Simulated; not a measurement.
**Single-point calculation, with input and output: Cu$_{3}$AgO$_{2}$**

The run: single-point calculation of Cu$_{3}$AgO$_{2}$ (Imma, 12 atoms in the cell). Method and program: DFT, PBE, plane waves, PAW, Ueff = 4 eV on Cu d, no spin polarisation.

The structure derives from an entry of the Crystallography Open Database.

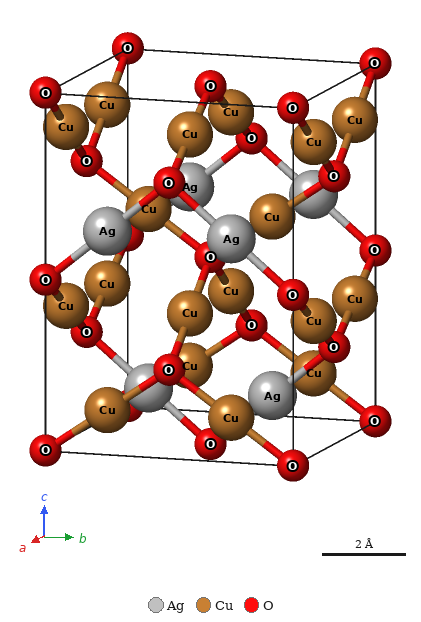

The input geometry (ball-and-stick view of the cell 2 times as large as that of the calculation, set on its symmetry axes, seen slightly off an axis). An atom can appear more than once, as a periodic image.

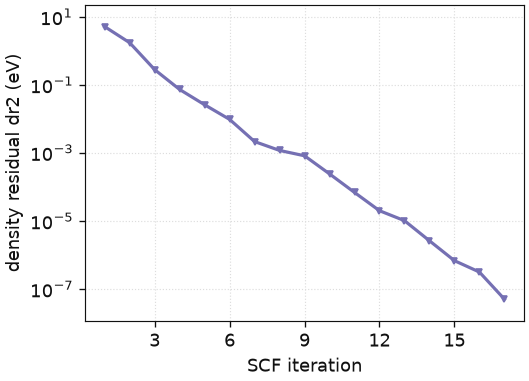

Convergence of the self-consistent field: density residual dr2 against the SCF iteration. The residual falls at every step.

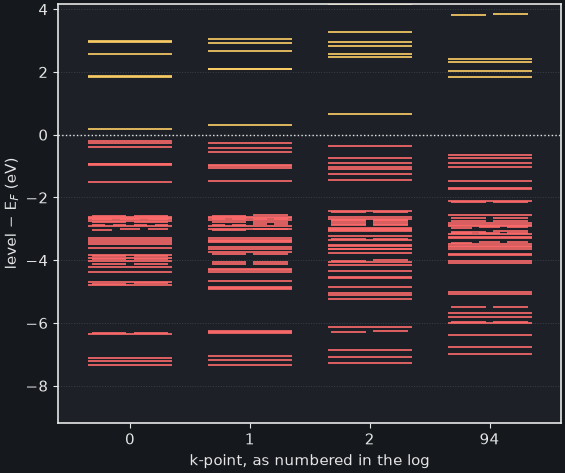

Kohn–Sham levels near the Fermi level (dotted) at the few k-points that the log prints; levels within 0.02 eV of each other stand side by side. Among these points the highest filled and lowest empty levels are 0.37 eV apart, which is the gap on the mesh.

The input that produced these results follows, with the program's output.

**Input**
```yaml
crystal:
  lattice:
    - [-4.4320438369, 4.4705323361, 0.0302983748]
    - [0.0, 4.4402339613, -4.4402339613]
    - [-4.4320438369, -0.0302983748, -4.4705323361]
  atoms:
    - { symbol: Ag, position: [0.625, 0.625, 0.125] }
    - { symbol: Cu, position: [0.125, 0.125, 0.625] }
    - { symbol: Ag, position: [0.125, 0.625, 0.625] }
    - { symbol: Cu, position: [0.625, 0.125, 0.125] }
    - { symbol: Cu, position: [0.625, 0.125, 0.625] }
    - { symbol: Cu, position: [0.125, 0.625, 0.125] }
    - { symbol: Cu, position: [0.625, 0.625, 0.625] }
    - { symbol: Cu, position: [0.125, 0.125, 0.125] }
    - { symbol: O, position: [-0.0016573946, 0.0016573946, -0.0016573946] }
    - { symbol: O, position: [0.5210515127, 0.4789484873, 0.5210515127] }
    - { symbol: O, position: [0.7289484873, 0.7710515127, 0.7289484873] }
    - { symbol: O, position: [0.2516573946, 0.2483426054, 0.2516573946] }
basis:
  ecutwfc: 420
kpoints:
  mp_grid: { grid: [8, 8, 8] }
hamiltonian:
  xc: pbe
  hubbard: { sites: [{ species: Cu, l: d, u_eff: 4.0 }] }
scf:
  occupations: { method: gaussian, width: 0.1 }
  mixing: { algorithm: broyden, beta: 0.2, ndim: 4 }
output:
  forces: true
  eigenvalues: true
  stress: true
```

Launched with:
```bash
dft run input.yaml --threads 2 --pin off --max-ram 5120MiB --backend cpu --events-out ev --progress --plain --runs-dir out
```

**What the program printed**
```
Ag: projections on atomic orbitals take those of the free atom [Ar 3d10] 4s2 4p6 4d10 5s1, of charge +0.00 (hamiltonian.pseudopotentials.projection_atoms); the dataset's partial waves leave at most 1.2e-5 of an orbital's norm unspanned inside its sphere
Cu: projections on atomic orbitals take those of the free atom [Ne] 3s2 3p6 3d10 4s1, of charge +0.00 (hamiltonian.pseudopotentials.projection_atoms); the dataset's partial waves leave at most 2.0e-6 of an orbital's norm unspanned inside its sphere
O: projections on atomic orbitals take those of the free atom [He] 2s2 2p4, of charge +0.00 (hamiltonian.pseudopotentials.projection_atoms); the dataset's partial waves leave at most 1.9e-8 of an orbital's norm unspanned inside its sphere
Engine: dft, x86_64-unknown-linux-gnu
Pseudopotentials: kind: paw
Pseudopotential: Ag, paw, valence charge 19, recommended cutoff 420 eV (normal), Ag.paw
Pseudopotential: Cu, paw, valence charge 19, recommended cutoff 420 eV (normal), Cu.paw
Pseudopotential: O, paw, valence charge 6, recommended cutoff 420 eV (normal), O.paw
Functional definition: PBE
  parameter kappa = 0.804
  parameter beta = 0.06672455060314922
  exchange = pbe_x(kappa = kappa, mu = beta*pi^2/3)
  correlation = pbe_c(beta = beta)
Crystal: 12 atoms, lattice volume = 177.146 Å³
Basis set: ecut = 420 eV, 3487 PW (Γ), exchange–correlation on 90×90×90 points (8 copies of the dense FFT grid, shifted against one another)
Bands: 106, of which v1, the nominal top of the filled ones, is band 88 counted from 1 (87 counted from 0)
Symmetry: 8 space group operations
Space group: Imma (ITA 74), of the structure as read, at distance tolerance 5.6e-5 Å
k-points: 95 of 512
Non-local potential: Ag, projectors of the file, l = 0: 3, l = 1: 2, l = 2: 2, l = 3: 1
Non-local potential: Cu, projectors of the file, l = 0: 3, l = 1: 2, l = 2: 3, l = 3: 1
Non-local potential: O, projectors of the file, l = 0: 2, l = 1: 2, l = 2: 1
PAW form: soft (Blöchl's): semilocal exchange-correlation on the pseudo side does not see the compensation charge
PAW one-centre angular grid: Ag, 590 points (default); XC on 64 Gauss nodes
PAW one-centre angular grid: Cu, 590 points (default); XC on 64 Gauss nodes
PAW one-centre angular grid: O, 110 points (default); XC on 64 Gauss nodes
Initial density: superposition of atomic densities (chi_scale 0.1, normalization cell, long waves of neutral atoms under a Hubbard term (reshape's long-wave potential 0.03 eV rms, cloud 2.11 Å wide))
Initial wavefunctions: pseudopotential atomic-orbital guess
Functional: x = pbe(κ = 0.804, μ = 0.2195149727645171), c = pbe(β = 0.06672455060314922)
iter 1 solved again at ethr=2.86e-3 eV; its pass at ethr=3.10e-3 eV (dr2=5.03e0 eV) is discarded
SCF iter   1: F=—  HF=-57192.762366 eV  |F-HF|=—  |Δ(HF+E_count)|=         —  Δρ=6.30e-2  dr2=5.08e0  ethr=2.86e-3  ⟨swp⟩=1.4  Hψ=44386  notcnv=0
preconditioner: auto → Resta (q_TF=auto, 2.725 Å⁻¹)  ε∞=8.9  [insulator: Δε(μ)=0.192 eV  Ē_g=10.505 eV  σ=0.100 eV  W_gap=0.82  n_scr=58 (ndim 4)  ℏωp=29.5 eV  f_vac=0.014  D(μ)=0.03/eV (n_scr^D=0)  ε∞_Penn≈8.9]
SCF iter   2: F=—  HF=-57192.183927 eV  |F-HF|=—  |Δ(HF+E_count)|=   5.78e-1  Δρ=4.01e-2  dr2=1.71e0  ethr=2.86e-3  ⟨swp⟩=2.0  Hψ=11806  notcnv=0  κ⁻¹=1.0e0(r=1)
SCF iter   3: F=—  HF=-57192.179289 eV  |F-HF|=—  |Δ(HF+E_count)|=   4.64e-3  Δρ=2.07e-2  dr2=2.77e-1  ethr=9.69e-4  ⟨swp⟩=2.0  Hψ=16488  notcnv=0  defer=990  κ⁻¹=1.2e-2(r=2)
SCF iter   4: F=—  HF=-57192.334576 eV  |F-HF|=—  |Δ(HF+E_count)|=   1.55e-1  Δρ=9.40e-3  dr2=7.23e-2  ethr=1.57e-4  ⟨swp⟩=2.0  Hψ=13005  notcnv=0  defer=990  κ⁻¹=1.8e-3(r=3)
SCF iter   5: F=—  HF=-57192.369232 eV  |F-HF|=—  |Δ(HF+E_count)|=   3.47e-2  Δρ=4.20e-3  dr2=2.57e-2  ethr=4.11e-5  ⟨swp⟩=2.0  Hψ=14378  notcnv=0  defer=990  κ⁻¹=1.3e-4(r=4)
SCF iter   6: F=—  HF=-57192.366721 eV  |F-HF|=—  |Δ(HF+E_count)|=   2.51e-3  Δρ=2.46e-3  dr2=9.55e-3  ethr=1.46e-5  ⟨swp⟩=1.0  Hψ=11590  notcnv=0  defer=1011  κ⁻¹=1.2e-4(r=4)
SCF iter   7: F=—  HF=-57192.362622 eV  |F-HF|=—  |Δ(HF+E_count)|=   4.10e-3  Δρ=1.27e-3  dr2=2.13e-3  ethr=5.43e-6  ⟨swp⟩=2.0  Hψ=13980  notcnv=0  defer=1011  κ⁻¹=6.6e-3(r=4)
SCF iter   8: F=—  HF=-57192.364525 eV  |F-HF|=—  |Δ(HF+E_count)|=   1.90e-3  Δρ=1.01e-3  dr2=1.17e-3  ethr=1.21e-6  ⟨swp⟩=2.0  Hψ=13994  notcnv=0  defer=1011  κ⁻¹=1.8e-3(r=4)
SCF iter   9: F=—  HF=-57192.364511 eV  |F-HF|=—  |Δ(HF+E_count)|=   1.48e-5  Δρ=8.40e-4  dr2=8.14e-4  ethr=6.65e-7  ⟨swp⟩=1.0  Hψ=9054  notcnv=0  defer=1011  κ⁻¹=1.3e-3(r=4)
SCF iter  10: F=—  HF=-57192.364833 eV  |F-HF|=—  |Δ(HF+E_count)|=   3.23e-4  Δρ=5.32e-4  dr2=2.39e-4  ethr=4.63e-7  ⟨swp⟩=2.3  Hψ=14229  notcnv=0  defer=1011  κ⁻¹=2.3e-4(r=4)
SCF iter  11: F=—  HF=-57192.364958 eV  |F-HF|=—  |Δ(HF+E_count)|=   1.25e-4  Δρ=2.57e-4  dr2=6.82e-5  ethr=1.36e-7  ⟨swp⟩=1.0  Hψ=9057  notcnv=0  defer=1011  κ⁻¹=1.0e-2(r=4)
SCF iter  12: F=—  HF=-57192.365135 eV  |F-HF|=—  |Δ(HF+E_count)|=   1.77e-4  Δρ=1.47e-4  dr2=1.98e-5  ethr=3.88e-8  ⟨swp⟩=2.0  Hψ=13994  notcnv=0  defer=1011  κ⁻¹=3.8e-2(r=4)
SCF iter  13: F=—  HF=-57192.365152 eV  |F-HF|=—  |Δ(HF+E_count)|=   1.72e-5  Δρ=9.69e-5  dr2=1.01e-5  ethr=1.12e-8  ⟨swp⟩=1.0  Hψ=9054  notcnv=0  defer=1011  κ⁻¹=1.4e-3(r=4)
SCF iter  14: F=—  HF=-57192.365170 eV  |F-HF|=—  |Δ(HF+E_count)|=   1.85e-5  Δρ=5.36e-5  dr2=2.59e-6  ethr=5.72e-9  ⟨swp⟩=2.0  Hψ=17224  notcnv=0  defer=1011  κ⁻¹=3.5e-4(r=4)
SCF iter  15: F=—  HF=-57192.365172 eV  |F-HF|=—  |Δ(HF+E_count)|=   2.13e-6  Δρ=2.64e-5  dr2=6.74e-7  ethr=1.47e-9  ⟨swp⟩=2.0  Hψ=17224  notcnv=0  defer=1011  κ⁻¹=2.2e-2(r=4)
SCF iter  16: F=—  HF=-57192.365173 eV  |F-HF|=—  |Δ(HF+E_count)|=   1.57e-7  Δρ=1.78e-5  dr2=3.12e-7  ethr=3.83e-10  ⟨swp⟩=2.0  Hψ=13181  notcnv=0  defer=1011  κ⁻¹=5.5e-3(r=4)
SCF iter  17: F=-57192.365173 eV  HF=-57192.365173 eV  |F-HF|=6.50e-8  |Δ(HF+E_count)|=   1.55e-7  Δρ=7.44e-6  dr2=4.99e-8  ethr=5.68e-11  ⟨swp⟩=7.2  Hψ=43219  notcnv=0
SCF 1 converged in 17 iterations: F = -57192.365173 eV  dr2 = 4.99e-8
  greatest PAW one-centre occupation: 1.000 electrons in one spin orbital (limit 2), on the Ag atom at site 2 (counted from 0), in its partial waves of l = 0
SCF converged after 17 iterations
Stability not checked: this state was not tested for a lower state beside it, because the mixer in use, unlike msr1, does not test its closes by its own steps (another_mixer; see scf.mixing.algorithm and scf.lower_state_search)
Free energy (F): -57192.365173 eV
Harris-Foulkes:  -57192.365173 eV  (|F-HF|=6.50e-8)
Internal energy: -57192.365163 eV  (E = F + TS)
E sigma→0 (E₀):  -57192.365168 eV
Entropy (-TS):   -0.000010 eV (-0.001 meV/atom)
Fermi energy:    9.901231 eV
--- Per-component energies (eV) ---
  E_band       = -3584.329711
  E_kinetic    = 3544.663269
  E_local      = -36412.413401  (includes V_loc(G=0)·N_el)
  E_nonlocal   = 2758.941637
  E_hartree    = 15961.563765
  E_xc         = -1183.881645
  E_vxc        = -1515.015753  (∫ρ·V_xc dr)
  E_hubbard    = 2.760627  (on-site DFT+U / exact-exchange correction)
  E_vhub       = -111.407589  (the Hubbard potential's part of the band-sum identity)
  E_paw        = -18465.989407  (= ΣΔE_a)
  E_vpaw       = -3772.246117  (= ΣTr[D̂ρ^β])
  E_aug_tail   = 0.012122  (compensation charges beyond the density's cutoff)
  E_ewald      = -23398.022130
  E_smearing   = -0.000010  (= −TS)
  E_closure    = 0.000000  (closes the sum)
  Σ components = -57192.365173   (vs F -57192.365173, Δ=0.00e0)
--- Forces (eV/Å), atoms counted from 1 ---
  atom   1  Ag    -0.00000000    -0.00000000     0.00000000
  atom   2  Cu     0.00000000     0.00000000    -0.00000000
  atom   3  Ag     0.00000000    -0.00000000    -0.00000000
  atom   4  Cu    -0.00000000     0.00000000    -0.00000000
  atom   5  Cu     0.00000000     0.00000000    -0.00000000
  atom   6  Cu    -0.00000000    -0.00000000     0.00000000
  atom   7  Cu     0.00000000     0.00000000    -0.00000000
  atom   8  Cu     0.00000000    -0.00000000     0.00000000
  atom   9  O     -0.00178881    -0.00000000     0.00000000
  atom  10  O     -0.00079448     0.00000000     0.00000000
  atom  11  O      0.00079448    -0.00000000    -0.00000000
  atom  12  O      0.00178881     0.00000000    -0.00000000
  max |Σ_I F_I| component: 5.64e-18 eV/Å
--- Stress (GPa, compression-positive) ---
       -0.000798       0.000000      -0.000000
        0.000000      -0.004706       0.020495
       -0.000000       0.020495      -0.004706
  P = ⅓ Tr σ = -0.0034 GPa (-0.034 kbar)
--- Band table (eV; the first three rows and the last of 95) ---
  k-point 0: bands = ["-101.1626", "-101.1626", "-100.9547", "-100.9546", "-100.8931", "-100.8930", "-81.4235", "-81.4225", "-58.6873", "-58.6821", "-58.5131", "-58.5127", "-58.5106", "-58.5091", "-58.3967", "-58.3926", "-58.3612", "-58.3595", "-58.3373", "-58.3366", "-58.3332", "-58.3296", "-58.3044", "-58.3042", "-58.2731", "-58.2719", "-45.0130", "-44.9898", "-44.8829", "-44.8779", "-44.8758", "-44.8723", "-9.6191", "-8.9464", "-8.8783", "-8.4127", "2.5511", "2.6955", "2.7887", "3.5559", "3.5851", "3.5861", "5.1148", "5.1581", "5.1720", "5.2058", "5.5393", "5.6928", "5.7661", "5.7800", "5.8719", "5.9455", "5.9520", "5.9741", "6.0311", "6.0391", "6.0792", "6.2780", "6.4229", "6.4786", "6.5345", "6.6009", "6.8731", "6.8813", "6.8837", "6.9939", "7.0227", "7.0257", "7.0311", "7.0355", "7.1116", "7.1316", "7.1373", "7.2008", "7.2238", "7.2280", "7.2310", "7.2457", "7.2827", "7.3054", "7.3221", "8.3810", "8.9303", "8.9574", "8.9791", "9.5102", "9.6405", "9.7133", "10.0801", "11.7384", "11.7741", "12.4637", "12.8448", "12.8952", "14.4936", "14.8298", "15.0626", "16.6692", "16.8172", "17.4951", "17.6692", "17.6876", "18.9614", "19.1207", "19.1319", "19.7480"]
  k-point 1: bands = ["-101.1626", "-101.1626", "-100.9546", "-100.9546", "-100.8930", "-100.8929", "-81.4234", "-81.4225", "-58.6873", "-58.6821", "-58.5131", "-58.5127", "-58.5106", "-58.5091", "-58.3967", "-58.3926", "-58.3612", "-58.3595", "-58.3372", "-58.3366", "-58.3331", "-58.3297", "-58.3044", "-58.3042", "-58.2731", "-58.2719", "-45.0121", "-44.9906", "-44.8826", "-44.8779", "-44.8759", "-44.8728", "-9.6014", "-8.9328", "-8.8986", "-8.4294", "2.5750", "2.7338", "2.8450", "3.5759", "3.6025", "3.6313", "5.0000", "5.0300", "5.0505", "5.2374", "5.5204", "5.5802", "5.6127", "5.7789", "5.7865", "5.8528", "5.8559", "6.0860", "6.0929", "6.1477", "6.2657", "6.3137", "6.4740", "6.5181", "6.5509", "6.6169", "6.8716", "6.8856", "6.8967", "6.9883", "7.0316", "7.0339", "7.0444", "7.0501", "7.1278", "7.1349", "7.1877", "7.2124", "7.2138", "7.2238", "7.2285", "7.2551", "7.2826", "7.3126", "7.3306", "8.4244", "8.8496", "8.8932", "8.9415", "9.3364", "9.4758", "9.6500", "10.2048", "11.9819", "12.0107", "12.5738", "12.8181", "12.9567", "14.3303", "14.7630", "15.0553", "16.9680", "17.1048", "17.2274", "17.7319", "17.7360", "18.5490", "18.5721", "19.1409", "20.2076"]
  k-point 2: bands = ["-101.1625", "-101.1624", "-100.9546", "-100.9545", "-100.8929", "-100.8928", "-81.4231", "-81.4224", "-58.6873", "-58.6822", "-58.5131", "-58.5127", "-58.5106", "-58.5091", "-58.3967", "-58.3926", "-58.3612", "-58.3595", "-58.3372", "-58.3366", "-58.3328", "-58.3302", "-58.3044", "-58.3043", "-58.2730", "-58.2721", "-45.0095", "-44.9931", "-44.8816", "-44.8777", "-44.8762", "-44.8741", "-9.5540", "-8.9526", "-8.8957", "-8.4740", "2.6369", "2.8113", "3.0273", "3.6264", "3.6427", "3.7792", "4.6665", "4.7785", "4.8512", "5.0544", "5.3480", "5.3779", "5.5432", "5.7547", "5.8358", "5.8842", "5.8957", "6.1286", "6.2478", "6.2736", "6.3498", "6.3970", "6.5521", "6.5775", "6.5861", "6.6657", "6.8440", "6.8688", "6.9108", "6.9413", "7.0130", "7.0270", "7.0531", "7.0613", "7.1218", "7.1344", "7.1685", "7.1719", "7.1917", "7.1926", "7.2250", "7.2726", "7.4408", "7.4470", "7.4666", "8.4509", "8.6615", "8.8026", "8.8774", "9.0109", "9.1442", "9.5288", "10.5571", "12.3894", "12.4861", "12.7284", "12.8539", "13.1869", "14.0646", "14.7793", "15.0625", "16.1904", "17.4374", "17.5328", "17.8900", "17.9940", "18.0115", "18.2115", "19.4849", "21.0825"]
  k-point 94: bands = ["-101.1624", "-101.1622", "-100.9545", "-100.9543", "-100.8925", "-100.8924", "-81.4228", "-81.4213", "-58.6873", "-58.6821", "-58.5131", "-58.5127", "-58.5107", "-58.5092", "-58.3966", "-58.3926", "-58.3611", "-58.3595", "-58.3369", "-58.3366", "-58.3336", "-58.3300", "-58.3045", "-58.3043", "-58.2732", "-58.2720", "-45.0134", "-44.9900", "-44.8833", "-44.8782", "-44.8762", "-44.8727", "-9.3157", "-9.2105", "-8.6948", "-8.6912", "2.9085", "3.1303", "3.5198", "3.8847", "3.9381", "3.9433", "4.0765", "4.2210", "4.4006", "4.4007", "4.8117", "4.8866", "5.8074", "5.8726", "6.0639", "6.0846", "6.2437", "6.3214", "6.3691", "6.4104", "6.4661", "6.4829", "6.4855", "6.6175", "6.6420", "6.7264", "6.7702", "6.7747", "6.7788", "6.8162", "6.8175", "6.9431", "6.9492", "6.9533", "7.0054", "7.0350", "7.0788", "7.1383", "7.1460", "7.2382", "7.2500", "7.3561", "7.7423", "7.7524", "7.8047", "8.1852", "8.2157", "8.4324", "8.8862", "9.0103", "9.1452", "9.2672", "11.7558", "11.9421", "12.2187", "12.3012", "13.7216", "13.7358", "14.5087", "14.6327", "16.5940", "16.9138", "17.1208", "17.5203", "17.6508", "17.6958", "18.3071", "18.5175", "18.6965", "19.3759"]
Occupation matrices written to [file]
```

**Summary**

```csv
quantity,value
outcome,converged
space group (tolerance 0.01 Å),Imma (74)
electrons treated,176
free energy,−57192.3652 eV
Fermi energy,9.901 eV
gap on the k-point mesh,0.37 eV
pressure,0.00 GPa
largest force (length of the vector),0.002 eV/Å
hardware,"2 threads of Intel Xeon (Granite Rapids), 192 GiB of memory available, shared host"
wall time,60 s (CPU time 1.9 min)
peak memory,2.2 GiB
```

**Remarks**

Settings chosen away from the usual ones: scf.mixing.algorithm set to broyden; scf.mixing.beta set to 0.2; scf.mixing.ndim set to 4.
